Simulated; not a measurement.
# The cluster ZnCl₃−: one molecule under many settings

Aim: run the cluster ZnCl₃− under a spread of inputs, and see what each costs and gives.

The runs use an electronic-structure code, Gaussian basis; the settings change from run to run.

### Step 1. The molecule

The geometry comes from an earlier relaxation with PBE-D4/def2-SVPD; it is a stationary point.

4 atoms, charge -1, spin multiplicity 1.

Atoms are counted from 1 here; the program's logs count them from 0.

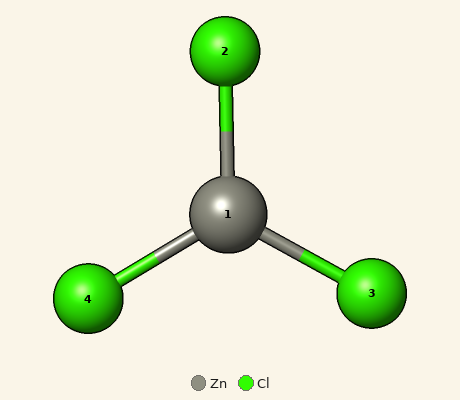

The geometry (zinc grey, chlorine green); atoms are numbered from 1 in the order of the file.

Geometry (Å):

```xyz
4
Cl3Zn
Zn   -0.0002    0.0001    0.0001
Cl    1.9483   -0.6335   -0.9098
Cl   -1.8887   -1.0871   -0.5264
Cl   -0.0594    1.7205    1.4361
```

### Step 2. revPBE/6-31G

Options: atoms shaken by 0.15 Å, D3(BJ) with three-body dispersion.

in.yaml

```yaml
crystal:
  periodic: [false, false, false]
  atoms:
    - {symbol: Zn, position_ang: [0.241329, -0.000645, 0.077803]}
    - {symbol: Cl, position_ang: [2.179557, -0.475921, -0.871867]}
    - {symbol: Cl, position_ang: [-1.682387, -1.119066, -0.486107]}
    - {symbol: Cl, position_ang: [0.249625, 1.725909, 1.431684]}
basis:
  gaussian: {orbitals: 6-31G}
total_charge: -1
hamiltonian: {xc: {name: revPBE}, dispersion: d3bjatm}
scf: {omitted_lower_state_checks: [starts]}
```

Started as:

```bash
dft run in.yaml --threads 4 --pin off --events-out ev --progress --plain --max-ram 3916MiB
```

Output:

```text
Functional definition: revPBE
  name "revPBE"
  cite "Zhang & Yang, Phys. Rev. Lett. 80, 890 (1998) doi:10.1103/PhysRevLett.80.890"
  cite "Perdew, Burke & Ernzerhof, Phys. Rev. Lett. 77, 3865 (1996) doi:10.1103/PhysRevLett.77.3865"
  parameter kappa = 1.245
  parameter beta = 0.06672455060314922
  exchange = pbe_x(kappa = kappa, mu = beta*pi^2/3)
  correlation = pbe_c(beta = beta)
these checks for a lower state are left out or cut short: starts
714 factors; integrals over basis functions are off by at most 2.4e-4 eV
mean field evaluation 1: about -85971.0641 eV, gradient 3.9e1 eV
mean field evaluation 2: about -85967.6656 eV, gradient 6.9e1 eV
mean field evaluation 4: about -85973.1952 eV, gradient 1.2e0 eV
mean field evaluation 8: about -85973.2015 eV, gradient 3.3e-2 eV
mean field -85973.20154435 eV, -3159.4568820259 hartree, gradient 6.2e-6 eV, S^2 0.000000; 0 other end points of the search recorded, 0 dependent functions left out
reference -85973.20159738 eV, -3159.4568839747 hartree; 41, 41 occupied and 27, 27 virtual orbitals, 714 factors
Total energy: -85973.46957722 eV, -3159.4667320522 hartree
Checks for a lower state left out: starts
```

It took 1.3 s on 4 threads of Intel Xeon at 2.50GHz, shared host.

### Step 3. r2SCAN0/aug-cc-pVDZ

in.yaml

```yaml
crystal:
  periodic: [false, false, false]
  atoms:
    - {symbol: Zn, position_ang: [-0.000163, 0.000052, 0.000073]}
    - {symbol: Cl, position_ang: [1.948307, -0.633502, -0.909775]}
    - {symbol: Cl, position_ang: [-1.888733, -1.087067, -0.526369]}
    - {symbol: Cl, position_ang: [-0.059410, 1.720528, 1.436072]}
basis:
  gaussian: {orbitals: aug-cc-pVDZ}
total_charge: -1
hamiltonian: {xc: {name: r2SCAN0}}
scf: {omitted_lower_state_checks: [starts]}
```

Same command.

Output, shortened:

```text
Functional definition: r2SCAN0
  name "r2SCAN0"
  cite "Bursch, Neugebauer, Ehlert & Grimme, J. Chem. Phys. 156, 134105 (2022) doi:10.1063/5.0086040"
  cite "Furness, Kaplan, Ning, Perdew & Sun, J. Phys. Chem. Lett. 11, 8208 (2020) doi:10.1021/acs.jpclett.0c02405"
  cite "Furness, Kaplan, Ning, Perdew & Sun, J. Phys. Chem. Lett. 11, 9248 (2020) doi:10.1021/acs.jpclett.0c03077"
  parent r2scan
[...]
1418 factors; integrals over basis functions are off by at most 6.3e-4 eV
[...]
mean field -85993.22004378 eV, -3160.1925483110 hartree, gradient 2.0e-5 eV, S^2 0.000000; 0 other end points of the search recorded, 0 dependent functions left out
reference -85993.22005903 eV, -3160.1925488715 hartree; 41, 41 occupied and 99, 99 virtual orbitals, 1418 factors
Total energy: -85993.22005903 eV, -3160.1925488715 hartree
Checks for a lower state left out: starts
```

Wall time 8 s (4 threads of Intel Xeon at 2.50GHz, shared host).

### Step 4. B97M-V/def2-TZVPD

This run has charge 0, multiplicity 2, coordinates scaled by 0.92, relativity set to scalar.

in.yaml

```yaml
crystal:
  periodic: [false, false, false]
  atoms:
    - {symbol: Zn, position_ang: [-0.000150, 0.000048, 0.000067]}
    - {symbol: Cl, position_ang: [1.792442, -0.582822, -0.836993]}
    - {symbol: Cl, position_ang: [-1.737634, -1.000102, -0.484259]}
    - {symbol: Cl, position_ang: [-0.054658, 1.582885, 1.321186]}
basis:
  gaussian: {orbitals: def2-TZVPD}
magnetization: {spin_polarized: true, initial_magnetization: 1}
hamiltonian: {xc: {name: B97M-V}, pseudopotentials: {relativity: scalar}}
scf: {omitted_lower_state_checks: [starts]}
output: {forces: true}
```

The command is unchanged.

Output, shortened:

```text
Functional definition: B97M-V
  name "B97M-V"
  cite "Mardirossian & Head-Gordon, J. Chem. Phys. 142, 074111 (2015) doi:10.1063/1.4907719"
  cite "Becke, J. Chem. Phys. 107, 8554 (1997) doi:10.1063/1.475007"
  cite "Vydrov & Van Voorhis, J. Chem. Phys. 133, 244103 (2010) doi:10.1063/1.3521275"
  # Of w^i u^j: cxij and so on, Table III.
[...]
  gx(w, u) = cx00 + cx01*u + cx02*u^2 + (cx10 + cx11*u)*w
  gss(w, u) = css00 + css02*u^2 + css10*w + (css32*w^3 + css42*w^4)*u^2
  gos(w, u) = cos00 + cos01*u + cos03*u^3 + cos10*w + cos32*w^3*u^2
[...]
      + integral(e_c_pw_mod_opposite_spin*gos(b97_w_opposite, b97_u_opposite)) + vv10(b, c)
[...]
1304 factors; their error is unknown
[...]
mean field -86431.97510334 eV, -3176.3164993508 hartree, gradient 1.1e-6 eV, S^2 0.752215; 0 other end points of the search recorded, 0 dependent functions left out
[...]
reference -86431.97522199 eV, -3176.3165037110 hartree; 41, 40 occupied and 148, 149 virtual orbitals, 1304 factors
Total energy: -86431.97522199 eV, -3176.3165037110 hartree
Relativity: scalar
Atom 0 at    -0.000150     0.000048     0.000067 Å, force    -0.010354     0.276564     0.230999 eV/Å
Atom 1 at     1.792442    -0.582822    -0.836993 Å, force     1.035383    -0.619119    -0.717309 eV/Å
Atom 2 at    -1.737634    -1.000102    -0.484259 Å, force    -0.984155    -0.858367    -0.515946 eV/Å
Atom 3 at    -0.054658     1.582885     1.321186 Å, force    -0.040874     1.200922     1.002257 eV/Å
Dipole moment:    -0.002006     0.039602     0.033181 e Å
Checks for a lower state left out: starts
```

Wall time 56 s (4 threads of Intel Xeon at 2.50GHz, shared host); peak memory 0.78 GiB.

Largest force 1.565 eV/Å, dipole 0.25 D, ⟨S²⟩ 0.752.

### Step 5. B97M-V/6-31G

This run has coordinates scaled by 1.12.

in.yaml

```yaml
crystal:
  periodic: [false, false, false]
  atoms:
    - {symbol: Zn, position_ang: [-0.000183, 0.000058, 0.000081]}
    - {symbol: Cl, position_ang: [2.182103, -0.709522, -1.018948]}
    - {symbol: Cl, position_ang: [-2.115381, -1.217515, -0.589533]}
    - {symbol: Cl, position_ang: [-0.066540, 1.926991, 1.608400]}
basis:
  gaussian: {orbitals: 6-31G}
total_charge: -1
hamiltonian: {xc: {name: B97M-V}}
scf: {omitted_lower_state_checks: [starts]}
```

Launched as before.

Output, shortened:

```text
Functional definition: B97M-V
  name "B97M-V"
  cite "Mardirossian & Head-Gordon, J. Chem. Phys. 142, 074111 (2015) doi:10.1063/1.4907719"
  cite "Becke, J. Chem. Phys. 107, 8554 (1997) doi:10.1063/1.475007"
  cite "Vydrov & Van Voorhis, J. Chem. Phys. 133, 244103 (2010) doi:10.1063/1.3521275"
  # Of w^i u^j: cxij and so on, Table III.
[...]
  gx(w, u) = cx00 + cx01*u + cx02*u^2 + (cx10 + cx11*u)*w
  gss(w, u) = css00 + css02*u^2 + css10*w + (css32*w^3 + css42*w^4)*u^2
  gos(w, u) = cos00 + cos01*u + cos03*u^3 + cos10*w + cos32*w^3*u^2
[...]
      + integral(e_c_pw_mod_opposite_spin*gos(b97_w_opposite, b97_u_opposite)) + vv10(b, c)
[...]
707 factors; integrals over basis functions are off by at most 3.6e-4 eV
[...]
mean field -85963.99716734 eV, -3159.1186274095 hartree, gradient 4.0e-6 eV, S^2 0.000000; 0 other end points of the search recorded, 0 dependent functions left out
reference -85963.99722838 eV, -3159.1186296527 hartree; 41, 41 occupied and 27, 27 virtual orbitals, 707 factors
Total energy: -85963.99722838 eV, -3159.1186296527 hartree
Checks for a lower state left out: starts
```

Run time: 3.5 s. Hardware: 4 threads of Intel Xeon at 2.50GHz, shared host.

### Step 6. The runs in one table

| level | charge | multiplicity | geometry | functions | energy (eV) | time |
| --- | --- | --- | --- | --- | --- | --- |
| revPBE/6-31G | -1 | 1 | shaken | 68 | -85973.470 | 1.3 s |
| r2SCAN0/aug-cc-pVDZ | -1 | 1 | relaxed | 140 | -85993.220 | 8 s |
| B97M-V/def2-TZVPD | 0 | 2 | scaled | 189 | -86431.975 | 56 s |
| B97M-V/6-31G | -1 | 1 | scaled | 68 | -85963.997 | 3.5 s |

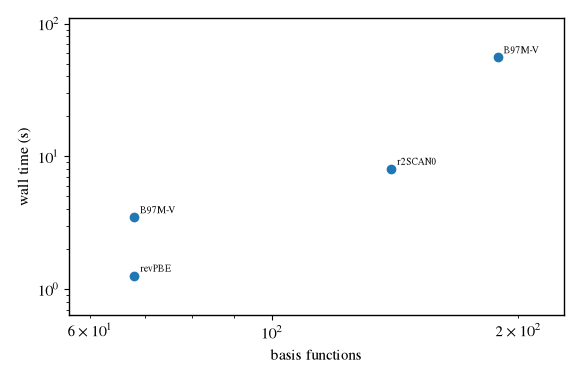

Wall time against the number of basis functions (shared host).

### Step 7. Summary of results

| quantity | value |
| --- | --- |
| runs | 4 |
| quickest | revPBE/6-31G, 1.3 s |
| slowest | B97M-V/def2-TZVPD, 56 s |

**Reading.** The runs differ in state or geometry as well as level, so their energies can't be set against each other. Run time spans a factor of 44, from revPBE/6-31G to B97M-V/def2-TZVPD. The jobs differ in tasks and options as well as level.
